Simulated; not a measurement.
# What the image correction does: Mg_Si(1) in CaMg₃Si₄O₁₂

Mg on a Si site (Mg_Si(1)) in CaMg₃Si₄O₁₂ (C2), in a supercell of 80 atoms. The energies are PBEsol results of an electronic-structure code. The number in brackets tells inequivalent sites apart, in the order of the run's input. The same total energies are turned into formation energies twice: with the image charges screened by the host's static dielectric constant, and with the electronic dielectric constant.

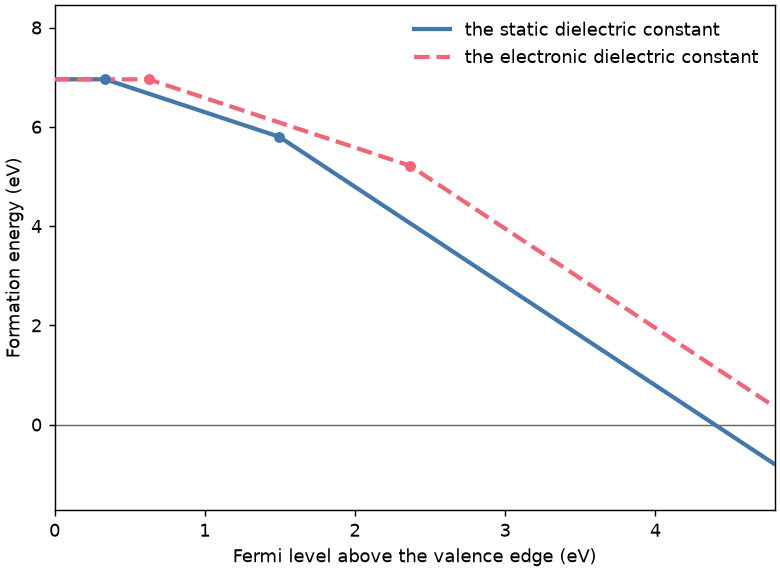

| charge state | static dielectric constant (eV) | the electronic dielectric constant (eV) | difference (eV) |
| --- | --- | --- | --- |
| 0 | 6.96 | 6.96 | 0.00 |
| −1 | 7.29 | 7.58 | 0.29 |
| −2 | 8.79 | 9.95 | 1.16 |

The ions were relaxed, so their share of the screening is missing; the state −2 shifts up by 1.16 eV, while the neutral one stays. ε(0/−1) moves from 0.34 to 0.63 eV above the valence edge. Energies are for the Fermi level at the valence edge, with pure elements as references.

Values given without a source come from calculations.

Wall times in the study that this comes from, which may hold more runs than are used here, all on 4 threads of Arm Neoverse V2, shared host:

| run | level | formula | atoms | charge | k-mesh | cutoff | runs | wall time |
| --- | --- | --- | --- | --- | --- | --- | --- | --- |
| relaxation of atoms | PBEsol | Ca4Mg13Si15O48 | 80 | -2 | 1×1×1 | 420 eV | 1 | 88 s |
| relaxation of atoms | PBEsol, spin-polarised | Ca4Mg13Si15O48 | 80 | -1 | 1×1×1 | 420 eV | 1 | 7.1 min |
| relaxation of atoms | PBEsol | Ca4Mg13Si15O48 | 80 | 0 | 1×1×1 | 420 eV | 1 | 3 min |
| relaxation of atoms | PBEsol, spin-polarised | Ca4Mg13Si15O48 | 80 | 0 | 1×1×1 | 420 eV | 1 | 10 min |
| relaxation of atoms | PBEsol | CaMg3Si4O12 | 40 | 0 | 1×1×2 | 420 eV | 1 | 15 s |
| SCF and bands | PBEsol | CaMg3Si4O12 | 20 | 0 | 5×5×6 | 420 eV | 2 | 2.9 to 3 min each |
| SCF, from a saved state | PBEsol | Ca4Mg13Si15O48 | 80 | -2 | 2×2×2 | 420 eV | 1 | 77 s |
| SCF, from a saved state | PBEsol | Ca4Mg13Si15O48 | 80 | 0 | 2×2×2 | 420 eV | 3 | 90 s to 1.7 min each |
| SCF and fields at the nuclei, from a saved state | PBEsol, spin-polarised | Ca4Mg13Si15O48 | 80 | -1 | 2×2×2 | 420 eV | 1 | 3.3 min |
| SCF and fields at the nuclei, from a saved state | PBEsol, spin-polarised | Ca4Mg13Si15O48 | 80 | 0 | 2×2×2 | 420 eV | 1 | 4.1 min |
| SCF | PBEsol | CaMg3Si4O12 | 40 | 0 | 2×2×4 | 420 eV | 1 | 43 s |
| place-levels (post-processing) | PBEsol | Ca4Mg13Si15O48 | 80 | 0 | – | – | 1 | 0.36 s |
| place-levels (post-processing) (altered settings) | PBEsol | Ca4Mg13Si15O48 | 80 | 0 | – | – | 1 | 0.35 s |

Each time is that of one step. Some steps read the files of earlier runs, which need not all be listed here.
